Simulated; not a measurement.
## Run report: ScPd3, field-gradient calculation

The run: field-gradient calculation of ScPd3 (Pm-3m, 4 atoms in the cell). Method and program: DFT, PBEsol, all-electron PAW with datasets made for the crystal, scalar-relativistic, no spin polarisation.

The structure derives from an entry of the Crystallography Open Database. Its volume is 1.06 times that of the source entry. It belongs to a series of runs on one base structure; here: volume scaled by 1.06, crystal datasets.

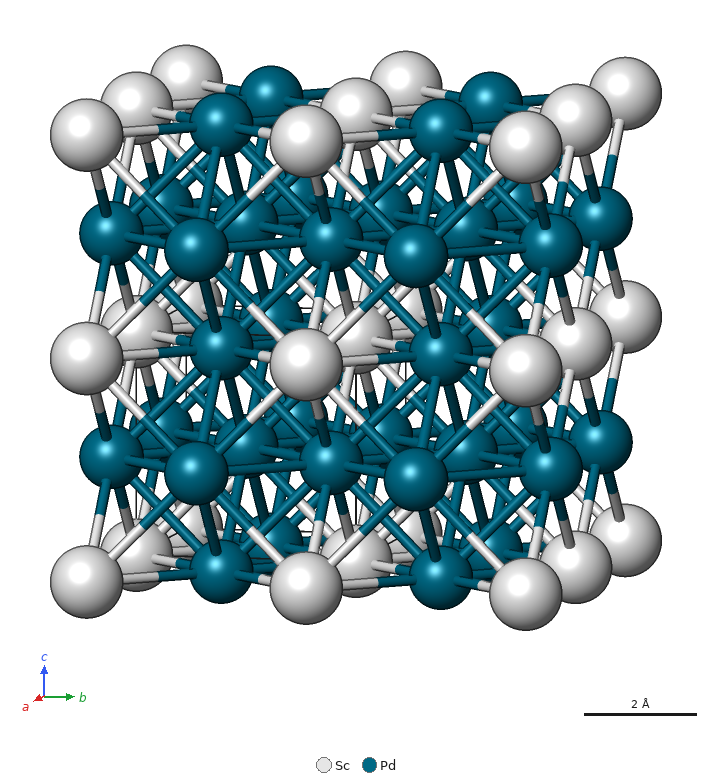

Fig. 1: The structure (ball-and-stick view of the cell of the calculation, repeated 2 × 2 × 2, seen slightly off an axis). An atom can appear more than once, as a periodic image. Near neighbours in the periodic cell (some may lie outside the picture): Sc has 12 Pd at 2.86 Å; Pd has 8 Pd at 2.86 Å and 4 Sc at 2.86 Å.

Input file
```yaml
crystal:
  lattice:
    - [4.0468432922, 0.0, 0.0]
    - [0.0, 4.0468432922, 0.0]
    - [0.0, 0.0, 4.0468432922]
  atoms:
    - { symbol: Sc, position: [0.0, 0.0, 0.0] }
    - { symbol: Pd, position: [0.0, 0.5, 0.5] }
    - { symbol: Pd, position: [0.5, 0.0, 0.5] }
    - { symbol: Pd, position: [0.5, 0.5, 0.0] }
kpoints:
  mp_grid: { grid: [8, 8, 8] }
scf:
  occupations: { method: fermi_dirac, width: 0.05 }
hamiltonian:
  xc: pbesol
  pseudopotentials: { kind: all_electron, datasets: crystal }
output:
  forces: true
  stress: true
  eigenvalues: true
  efg: { contact_densities: true }
```

Machine: 1 thread of Intel Xeon @ 2.50GHz (Skylake/Cascade Lake), 189 GiB of memory available, shared host.

Launched with:
```bash
dft run input.yaml --threads 1 --pin off --max-ram 4096MiB --backend cpu --events-out ev --progress --plain --runs-dir out
```

Output
```
hamiltonian.pseudopotentials.datasets: crystal makes datasets for this crystal and solves the spheres of its atoms anew in each pass: cutoff 260.0 eV, the density's 1040.0 eV; recipe e941268b865c.33, for an error of 0.50 meV an atom under PBE, 2.0 meV for the cell; an energy difference from a run of another recipe may be off by several times the error for the cell, under r2SCAN by more, where some 0.1 meV an atom stays at smaller errors; Sc in spheres of 1.376 Å, 11 of its electrons in bands; Pd in spheres of 1.376 Å, 18 of its electrons in bands
band count auto-derived: 41 (N_el = 65.0; filled up to band 33; 39 by the electrons, moments and atoms)
Pd: output.efg is read without spin–orbit coupling, which moves field gradients at and beside such atoms by some per cent and up to a factor of two; PAW files take it under magnetization.noncollinear and magnetization.spin_orbit
Engine: dft, x86_64-unknown-linux-gnu
Pseudopotentials: kind: all_electron
Pseudopotential: Sc, paw, valence charge 11, recommended cutoff 260 eV (normal), crystal/all_electron/pbesol/scalar/gaussian/Sc, Koelling and Harmon's equation, gaussian nucleus
Pseudopotential: Pd, paw, valence charge 18, recommended cutoff 260 eV (normal), crystal/all_electron/pbesol/scalar/gaussian/Pd, Koelling and Harmon's equation, gaussian nucleus
Functional definition: PBEsol
  exchange = pbesol_x
  correlation = pbesol_c
Crystal: 4 atoms, lattice volume = 66.275 Å³
Basis set: ecut = 260 eV, 619 PW (Γ), exchange–correlation on 48×48×48 points (8 copies of the dense FFT grid, shifted against one another)
Bands: 41, of which v1, the nominal top of the filled ones, is band 33 counted from 1 (32 counted from 0)
Symmetry: 48 space group operations
Space group: Pm-3m (ITA 221), of the structure as read, at distance tolerance 4.0e-5 Å
k-points: 35 of 512
Non-local potential: Sc, projectors of the file, l = 0: 2, l = 1: 2, l = 2: 2
Non-local potential: Pd, projectors of the file, l = 0: 2, l = 1: 2, l = 2: 2
PAW form: soft (Blöchl's): semilocal exchange-correlation on the pseudo side does not see the compensation charge
PAW one-centre angular grid: Sc, 590 points (default); XC on its mesh's 1957 points in the sphere
PAW one-centre angular grid: Pd, 590 points (default); XC on its mesh's 1877 points in the sphere
Initial density: superposition of atomic densities (neutral atoms: chi_scale 0, normalization atom)
Initial wavefunctions: pseudopotential atomic-orbital guess
Functional: x = pbesol(κ = 0.804, μ = 0.12345679012345678), c = pbesol(β = 0.046)
iter 1 solved again at ethr=1.30e-2 eV; its pass at ethr=1.00e-1 eV (dr2=8.47e0 eV) is discarded
SCF iter   1: F=—  HF=-432497.332380 eV  |F-HF|=—  |Δ(HF+E_count)|=         —  Δρ=1.09e-1  dr2=8.70e0  ethr=1.30e-2  ⟨swp⟩=2.1  Hψ=6868  notcnv=0
preconditioner: auto → Kerker (q_TF=auto, 2.719 Å⁻¹)  [metal: Δε(μ)=0.011 eV  Ē_g=9.938 eV  σ=0.050 eV  W_gap=0.06  n_scr=26 (ndim 8)  ℏωp=28.5 eV  f_vac=0.000  D(μ)=4.22/eV (n_scr^D=32)]
iter 2 solved again at ethr=8.28e-4 eV; its pass at ethr=1.30e-2 eV (dr2=5.38e-1 eV) is discarded
SCF iter   2: F=—  HF=-432496.180696 eV  |F-HF|=—  |Δ(HF+E_count)|=    1.15e0  Δρ=2.40e-2  dr2=5.38e-1  ethr=8.28e-4  ⟨swp⟩=2.7  Hψ=5790  notcnv=0  defer=1
SCF iter   3: F=—  HF=-432495.898009 eV  |F-HF|=—  |Δ(HF+E_count)|=   2.83e-1  Δρ=2.09e-2  dr2=3.17e-1  ethr=8.27e-4  ⟨swp⟩=3.3  Hψ=3174  notcnv=0
SCF iter   4: F=—  HF=-432495.870200 eV  |F-HF|=—  |Δ(HF+E_count)|=   2.78e-2  Δρ=1.48e-2  dr2=1.94e-1  ethr=4.88e-4  ⟨swp⟩=3.0  Hψ=3807  notcnv=0
SCF iter   5: F=—  HF=-432495.909260 eV  |F-HF|=—  |Δ(HF+E_count)|=   3.91e-2  Δρ=9.53e-3  dr2=7.55e-2  ethr=2.98e-4  ⟨swp⟩=3.0  Hψ=3080  notcnv=0
SCF iter   6: F=—  HF=-432495.901850 eV  |F-HF|=—  |Δ(HF+E_count)|=   7.41e-3  Δρ=9.39e-4  dr2=3.46e-4  ethr=1.16e-4  ⟨swp⟩=2.4  Hψ=2848  notcnv=0
SCF iter   7: F=—  HF=-432495.905792 eV  |F-HF|=—  |Δ(HF+E_count)|=   3.94e-3  Δρ=7.82e-4  dr2=4.08e-4  ethr=5.33e-7  ⟨swp⟩=3.0  Hψ=3572  notcnv=0
SCF iter   8: F=—  HF=-432495.905750 eV  |F-HF|=—  |Δ(HF+E_count)|=   4.18e-5  Δρ=2.39e-4  dr2=2.08e-5  ethr=5.33e-7  ⟨swp⟩=2.1  Hψ=2582  notcnv=0
SCF iter   9: F=—  HF=-432495.905741 eV  |F-HF|=—  |Δ(HF+E_count)|=   8.86e-6  Δρ=8.40e-5  dr2=8.72e-6  ethr=3.20e-8  ⟨swp⟩=3.0  Hψ=2819  notcnv=0
SCF iter  10: F=—  HF=-432495.905740 eV  |F-HF|=—  |Δ(HF+E_count)|=   8.61e-7  Δρ=2.98e-5  dr2=5.77e-7  ethr=1.34e-8  ⟨swp⟩=2.3  Hψ=2589  notcnv=0
SCF iter  11: F=-432495.905740 eV  HF=-432495.905740 eV  |F-HF|=8.03e-9  |Δ(HF+E_count)|=   1.13e-7  Δρ=3.82e-6  dr2=1.22e-8  ethr=8.87e-10  ⟨swp⟩=3.0  Hψ=2735  notcnv=0
SCF 1 converged in 11 iterations: F = -432495.905776 eV  dr2 = 1.22e-8
  Residual-converged pass: ⟨swp⟩=3.5  Hψ=3287  notcnv=0  max |occ|·‖R‖ = 6.6e-6 eV (tolerance 6.7e-6 eV)  dr2=1.17e-8  dr2_onsite=4.89e-9  max |Δocc| = 4.7e-10
  greatest PAW one-centre occupation: 1.006 electrons in one spin orbital (limit 2), on the Pd atom at site 2 (counted from 0), in its partial waves of l = 0
```

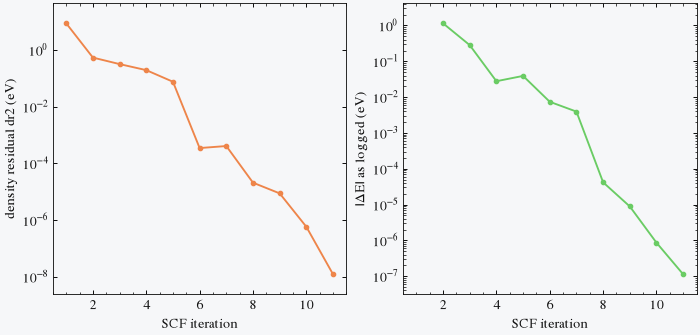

Fig. 2: Convergence of the self-consistent field: density residual dr2 and size of the energy change against the SCF iteration. The residual falls almost steadily, with no more than small rises.

```
SCF converged after 11 iterations
Free energy (F): -432495.905776 eV
Harris-Foulkes:  -432495.905776 eV  (|F-HF|=8.03e-9)
Internal energy: -432495.884182 eV  (E = F + TS)
E sigma→0 (E₀):  -432495.894979 eV
Entropy (-TS):   -0.021595 eV (-5.399 meV/atom)
Past the cutoff: the bands carry plane waves up to 1.75 times it, of which those up to 1.5 times it add -0.000431 eV an atom, each by itself; the spheres take 0.000395 eV an atom off the energy for waves past 1.75 times it
By the cutoff:   a pressure is off by up to 0.008 GPa (1.2 times the spheres' own share and the shells' term, over an atom's volume, and 0.004 GPa: a bound that held against runs at twice the plane waves)
Past the cutoffs: a stress includes -0.0002 GPa for waves and charges beyond them, in addition to the slope of what the spheres take
In the spheres:  the bands' charges fall short by 8.7e-7 e at most (sound up to 1e-3)
Fermi energy:    17.610728 eV
--- Per-component energies (eV) ---
  E_band       = -595.217101
  E_kinetic    = 633.937603
  E_local      = -4980.265306  (includes V_loc(G=0)·N_el)
  E_nonlocal   = 203.395254
  E_hartree    = 2664.546342
  E_xc         = -214.622158
  E_vxc        = -280.339044  (∫ρ·V_xc dr)
  E_paw        = -436954.947825  (= ΣΔE_a)
  E_vpaw       = -16416.392424  (= ΣTr[D̂ρ^β])
  E_ewald      = -8763.278958
  E_smearing   = -0.021595  (= −TS)
  E_closure    = 14915.350866  (closes the sum)
  Σ components = -432495.905776   (vs F -432495.905776, Δ=0.00e0)
  The terms above E_closure are by the made datasets' own strengths, without shells solved beside the bands.
--- Forces (eV/Å), atoms counted from 1 ---
  atom   1  Sc    -0.00000000     0.00000000     0.00000000
  atom   2  Pd    -0.00000000    -0.00000000    -0.00000000
  atom   3  Pd    -0.00000000     0.00000000     0.00000000
  atom   4  Pd    -0.00000000     0.00000000    -0.00000000
  max |Σ_I F_I| component: 1.87e-29 eV/Å
--- Stress (GPa, compression-positive) ---
      -10.947814       0.000000       0.000000
        0.000000     -10.947814       0.000000
        0.000000       0.000000     -10.947814
  P = ⅓ Tr σ = -10.9478 GPa (-109.478 kbar)
--- PAW observables at the nuclei: V_zz in 10²¹ V/m², potentials from the cell's mean, atoms counted from 1 ---
  atom   1  Sc V_zz =    -0.000000   η = 0.0000   by run symmetry: forbidden
            electrostatic potential = -2374.920429 V   contact ρ = 48477.372580 e/Å³
  atom   2  Pd V_zz =    -6.288556   η = 0.0000   by run symmetry: allowed
            electrostatic potential = -7250.107779 V   contact ρ = 864355.556381 e/Å³
  atom   3  Pd V_zz =    -6.288556   η = 0.0000   by run symmetry: allowed
            electrostatic potential = -7250.107779 V   contact ρ = 864355.556375 e/Å³
  atom   4  Pd V_zz =    -6.288556   η = -0.0000   by run symmetry: allowed
            electrostatic potential = -7250.107779 V   contact ρ = 864355.556380 e/Å³
--- Band table (eV; the first three rows and the last of 35) ---
  k-point 0: bands = ["-66.2052", "-66.1731", "-66.1731", "-32.0339", "-32.0339", "-32.0339", "-31.9543", "-31.9543", "-31.9543", "-31.8207", "-31.8207", "-31.8207", "-31.5203", "-10.2163", "-10.2163", "-10.2163", "11.1844", "13.0563", "13.1821", "13.1821", "13.4462", "13.4462", "13.4462", "15.5327", "15.5327", "15.5327", "16.7594", "16.7594", "17.3230", "17.7214", "17.7214", "17.7214", "20.4633", "20.4633", "20.8194", "20.8194", "20.8194"]
  k-point 1: bands = ["-66.2041", "-66.1742", "-66.1731", "-32.0310", "-32.0302", "-32.0302", "-31.9554", "-31.9554", "-31.9546", "-31.8283", "-31.8234", "-31.8234", "-31.5158", "-10.2214", "-10.2169", "-10.2169", "11.3599", "13.1491", "13.2500", "13.3049", "13.5035", "13.5367", "13.5367", "15.4557", "15.5698", "15.5698", "16.6582", "16.7708", "17.2235", "17.3869", "17.3869", "17.7217", "19.6647", "20.3821", "20.4168", "20.4168", "20.8566"]
  k-point 2: bands = ["-66.2011", "-66.1772", "-66.1731", "-32.0231", "-32.0201", "-32.0201", "-31.9588", "-31.9588", "-31.9552", "-31.8469", "-31.8301", "-31.8301", "-31.5056", "-10.2338", "-10.2183", "-10.2183", "11.8620", "13.3839", "13.4312", "13.6450", "13.6636", "13.8034", "13.8034", "15.2478", "15.6416", "15.6416", "16.3840", "16.6890", "16.6890", "16.7672", "16.9654", "17.7223", "18.1980", "19.9210", "19.9210", "20.1831", "20.6949"]
  k-point 34: bands = ["-66.1837", "-66.1837", "-66.1837", "-32.0485", "-32.0485", "-32.0485", "-32.0287", "-31.8906", "-31.8906", "-31.8906", "-31.7971", "-31.7971", "-31.5172", "-10.2346", "-10.2346", "-10.2346", "13.1633", "13.2165", "13.2165", "13.2165", "14.9417", "14.9417", "14.9417", "15.6236", "15.6236", "15.6236", "15.9004", "15.9004", "17.4139", "17.4139", "17.4139", "18.5785", "18.6812", "18.6812", "18.6812", "19.9913", "19.9913"]
```

Summary

| quantity | value |
| --- | --- |
| outcome | converged |
| space group (tolerance 0.01 Å) | Pm-3m (221) |
| electrons in bands (core shells apart) | 65 |
| free energy | −432495.9058 eV |
| Fermi energy | 17.611 eV |
| pressure | −10.95 GPa |
| field gradient V_zz (10²¹ V/m²) | Sc 0.0000, Pd −6.29, Pd −6.29, Pd −6.29 |
| largest force (length of the vector) | under 0.001 eV/Å |
| wall time | 51 s |
| peak memory | 0.68 GiB |

Notes

The program warns: the field gradients leave out spin–orbit coupling. The cell is under a tension of 10.9 GPa at this level, so it is not at its equilibrium volume.
